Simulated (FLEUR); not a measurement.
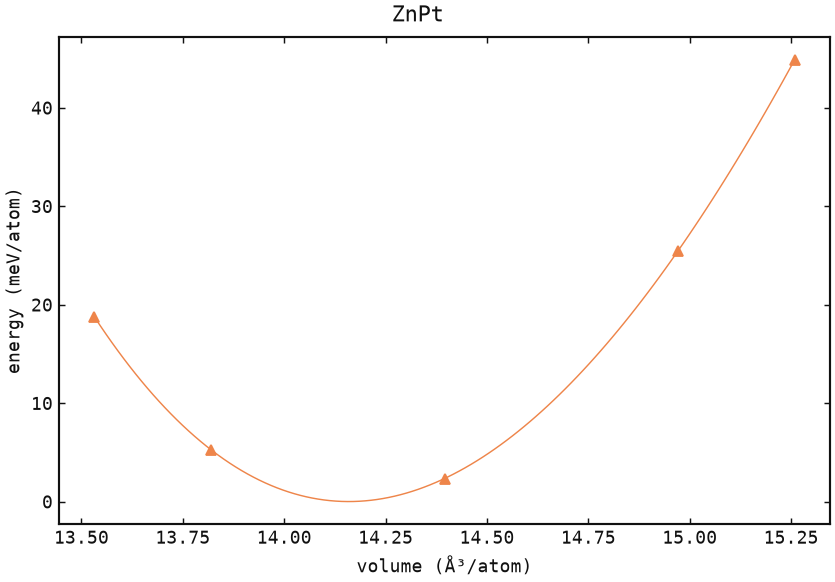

Plotted: energy against volume for ZnPt, space group P4/mmm (No. 123).

Starting cell:
```
Pt Zn
1.0
     2.86400    0.00000    0.00000
     0.00000    2.86400    0.00000
     0.00000    0.00000    3.51000
Pt Zn
1 1
Direct
  0.00000 0.00000 0.00000
  0.50000 0.50000 0.50000
```

Calculation (FLEUR MaX-R8.1 (later development tree)): all-electron LAPW DFT, no spin polarisation; energies at scaled volumes of the given cell, shape and fractions fixed, counted from the fit's minimum, third-order Birch-Murnaghan fit. Level: r2SCAN.

```json
{"setting": "k mesh", "value": "9×9×8"}
{"setting": "occupations", "value": "Fermi–Dirac"}
{"setting": "smearing width", "value": "0.05 eV"}
{"setting": "potentials", "value": "all electron"}
{"setting": "program settings", "value": "basis FLAPW, kmax 4.95 1/bohr"}
```

### What equilibrium volume and bulk modulus follow from the curve?

A third-order Birch–Murnaghan fit gives V0 = 14.16 Å³/atom, B0 = 197 GPa and B′ = 5.3.

Caveats: spin-orbit coupling left out, heavy elements; shape and atomic fractions are frozen while scaling, which makes layered, chain and framework solids too stiff.

The computed values:

| volume (Å³/atom) | energy (meV/atom) |
| --- | --- |
| 13.53 | 18.76 |
| 13.82 | 5.27 |
| 14.40 | 2.33 |
| 14.97 | 25.47 |
| 15.26 | 44.88 |
